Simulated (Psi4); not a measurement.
# r2SCAN/6-311+G(d,p) run of SiH2Cl2 (dichlorosilane (DCS))

Aim: the vertical electron affinity of SiH2Cl2 (dichlorosilane (DCS)) at r2SCAN/6-311+G**, from 2 runs. 

The results are computed with Psi4 1.11.

3 further runs of the same task are left out: 3 that didn't finish.

**Measured values to compare with.**

From NIST CCCBDB, for the gas: dipole moment 1.13 D.

The results are compared with them further down.

**1. The molecule**

SiH2Cl2: 5 atoms, total charge 0, spin state singlet. SMILES: `Cl[SiH2]Cl`. The coordinates come from a PBE0-D4/def2-TZVP relaxation.

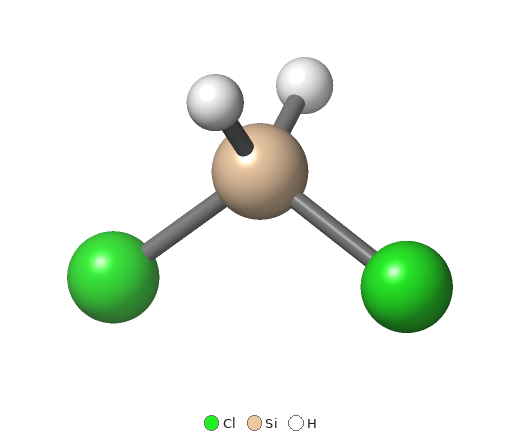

Viewed from a chosen angle; chlorine green, silicon light orange, hydrogen white.

**2. A single-point energy at r2SCAN/6-311+G(d,p)**

calc.dat reads:

```
memory 1.6 GB

molecule geom {
  Cl
  Si 1 r2
  Cl 2 r3 1 a3
  H 2 r4 3 a4 1 d4
  H 2 r5 4 a5 3 d5

  r2 = 2.040315
  r3 = 2.040214
  a3 = 110.1195
  r4 = 1.475546
  a4 = 108.49111
  d4 = 118.60252
  r5 = 1.475545
  a5 = 112.73729
  d5 = -120.18519
  symmetry c1
  no_reorient
  no_com
}

set basis 6-311+G**
set reference rks
set puream true
set e_convergence 1e-09
set d_convergence 1e-08
set scf_type pk
set dft_radial_points 99
set dft_spherical_points 590

E, wfn = energy('r2scan', return_wfn=True)
oeprop(wfn, 'WIBERG_LOWDIN_INDICES', 'DIPOLE', 'LOWDIN_CHARGES')
```

On the command line:

```sh
$ psi4 -n 1 calc.dat calc.out
```

calc.out, shortened:

```text
[...]
  Running in c1 symmetry.
[...]
  Nuclear repulsion =  191.963401925842277
[...]
  Multiplicity = 1
[...]
  Nalpha       = 25
  Nbeta        = 25
[...]
    Number of basis functions: 102
[...]
   @RKS iter   1: -1211.06046674613845   -7.52349e-02   4.20594e-03 DIIS/ADIIS
[...]
   @RKS iter  10: -1211.12175275101367   -1.59162e-12   3.98016e-09 DIIS
[...]
    Orbital Energies [Eh]
    ---------------------
    Doubly Occupied:
       1A   -101.224978     2A   -101.224972     3A    -65.898291
       4A     -9.385635     5A     -9.385626     6A     -7.130182
       7A     -7.130175     8A     -7.123587     9A     -7.123579
      10A     -7.123209    11A     -7.123202    12A     -5.280117
      13A     -3.624299    14A     -3.622110    15A     -3.619028
      16A     -0.824898    17A     -0.799991    18A     -0.528201
      19A     -0.401814    20A     -0.395425    21A     -0.392492
      22A     -0.326729    23A     -0.320706    24A     -0.311706
      25A     -0.300782
[...]
  @RKS Final Energy: -1211.12175275101367
   => Energetics <=
    Nuclear Repulsion Energy =            191.9634019258422768
    One-Electron Energy =               -2055.3901372396244369
    Two-Electron Energy =                 730.4382771629408353
    DFT Exchange-Correlation Energy =     -78.1332946001723059
    Empirical Dispersion Energy =           0.0000000000000000
    VV10 Nonlocal Energy =                  0.0000000000000000
    Total Energy =                      -1211.1217527510136733
[...]
 Multipole Moments:
 ------------------------------------------------------------------------------------
     Multipole            Electronic (a.u.)      Nuclear  (a.u.)        Total (a.u.)
 ------------------------------------------------------------------------------------
 L = 1.  Multiply by 2.5417464519 to convert [e a0] to [Debye]
 Dipole X            :          0.0000678           -0.0000478            0.0000201
 Dipole Y            :         -2.5601089            3.0529969            0.4928881
 Dipole Z            :         -1.7886638            2.1331773            0.3445135
 Magnitude           :                                                    0.6013553
[...]
```

Wall time 24 s (1 thread of Intel Xeon Platinum 8375C at 2.90GHz (Ice Lake), shared host); peak memory 0.73 GiB.

**3. The doublet anion: energy and forces at U-r2SCAN/6-311+G(d,p)**

cl2h2si.xyz reads:

```xyz
5
Cl2H2Si
Cl    -1.036100    -0.393400     1.609300
Si     0.136800    -0.071700    -0.028900
Cl    -0.799200     1.196800    -1.324000
H      0.352000    -1.362200    -0.711200
H      1.396500     0.556600     0.413400
```

job.py reads:

```python
import psi4

psi4.set_memory(1600000000)
psi4.set_num_threads(1)
psi4.set_output_file('cl2h2si.out', False)

with open('cl2h2si.xyz') as f:
    atoms = ''.join(f.readlines()[2:])
geom = psi4.geometry('-1 2\n' + atoms + 'symmetry c1')

psi4.set_options({
    'reference': 'uks',
    'puream': True,
    'e_convergence': 1e-09,
    'd_convergence': 1e-08,
    'scf_type': 'pk',
    'dft_radial_points': 99,
    'dft_spherical_points': 590,
    'maxiter': 100,
})

E, wfn = psi4.gradient('r2scan/6-311+G**', return_wfn=True)
psi4.oeprop(wfn, 'DIPOLE', 'LOWDIN_CHARGES', 'MULLIKEN_CHARGES', title='R2SCAN')
print('gradient / Eh bohr^-1')
print(E.np.round(6))
print(f'energy = {wfn.energy():.10f} Eh')
```

On the command line:

```sh
$ python job.py
```

cl2h2si.out, shortened:

```text
[...]
  Running in c1 symmetry.
[...]
  Nuclear repulsion =  191.963420987880852
[...]
  Multiplicity = 2
[...]
  Nalpha       = 26
  Nbeta        = 25
[...]
    Number of basis functions: 102
[...]
   @UKS iter   1: -1210.89366941106982    9.15660e-02   5.76322e-03 DIIS/ADIIS
[...]
   @UKS iter  26: -1211.08630228913466   -2.62162e-10   6.99802e-09 DIIS
[...]
   @S^2 Observed:                7.517456623E-01
[...]
  @UKS Final Energy: -1211.08630228913466
   => Energetics <=
    Nuclear Repulsion Energy =            191.9634209878808520
    One-Electron Energy =               -2063.6106074678218647
    Two-Electron Energy =                 738.8184582558794773
    DFT Exchange-Correlation Energy =     -78.2575740650731717
    Empirical Dispersion Energy =           0.0000000000000000
    VV10 Nonlocal Energy =                  0.0000000000000000
    Total Energy =                      -1211.0863022891346645
[...]
  -Total Gradient:
     Atom            X                  Y                   Z
    ------   -----------------  -----------------  -----------------
       1        0.008459167726     0.008510335185    -0.022375935280
       2       -0.011690196423     0.005245065390     0.001905263028
       3        0.004992261045    -0.014533293931     0.020160865314
       4       -0.000283441543     0.002214156834     0.001191102929
       5       -0.002114312688    -0.001149514151    -0.000779418139
[...]
 Multipole Moments:
 ------------------------------------------------------------------------------------
     Multipole            Electronic (a.u.)      Nuclear  (a.u.)        Total (a.u.)
 ------------------------------------------------------------------------------------
 L = 1.  Multiply by 2.5417464519 to convert [e a0] to [Debye]
 Dipole X            :         -2.6337940            3.3608640            0.7270700
 Dipole Y            :          1.1911125           -1.5089095           -0.3177971
 Dipole Z            :          0.4137837           -0.5468273           -0.1330436
 Magnitude           :                                                    0.8045659
[...]
```

The script printed:

```text
gradient / Eh bohr^-1
[[ 0.008459  0.00851  -0.022376]
 [-0.01169   0.005245  0.001905]
 [ 0.004992 -0.014533  0.020161]
 [-0.000283  0.002214  0.001191]
 [-0.002114 -0.00115  -0.000779]]
energy = -1211.0863022891 Eh
```

Run time: 91 s. Hardware: 1 thread of Intel Xeon Platinum 8375C at 2.90GHz (Ice Lake), shared host; peak memory 0.73 GiB.

**4. What came out**

At r2SCAN/6-311+G**:

```
                                         quantity           value
                    singlet SiH2Cl2: total energy  -1211.12175 Eh
                   singlet SiH2Cl2: dipole moment          1.53 D
                     singlet SiH2Cl2: HOMO energy        -8.18 eV
                     singlet SiH2Cl2: LUMO energy        -0.77 eV
                   singlet SiH2Cl2: HOMO–LUMO gap         7.42 eV
                      doublet anion: total energy  -1211.08630 Eh
doublet anion: HOMO energy (highest over α and β)         2.42 eV
 doublet anion: LUMO energy (lowest over α and β)         2.90 eV
                              doublet anion: ⟨S²⟩           0.752
          doublet anion: largest force on an atom      1.306 eV/Å
vertical electron affinity (to the doublet anion)       -0.965 eV
```

The anion lies 0.96 eV (93.1 kJ/mol) above the neutral: the electron isn't bound at this level, and such a value depends on the basis. At r2SCAN/6-311+G**: Experiment gives 1.13 D for the dipole moment (NIST CCCBDB), so the computed value is 0.40 D (35 %) too high. The HOMO (doublet anion) lies at positive energy, 2.42 eV, as semi-local functionals often give for anions; only total energies tell whether the electron is bound.
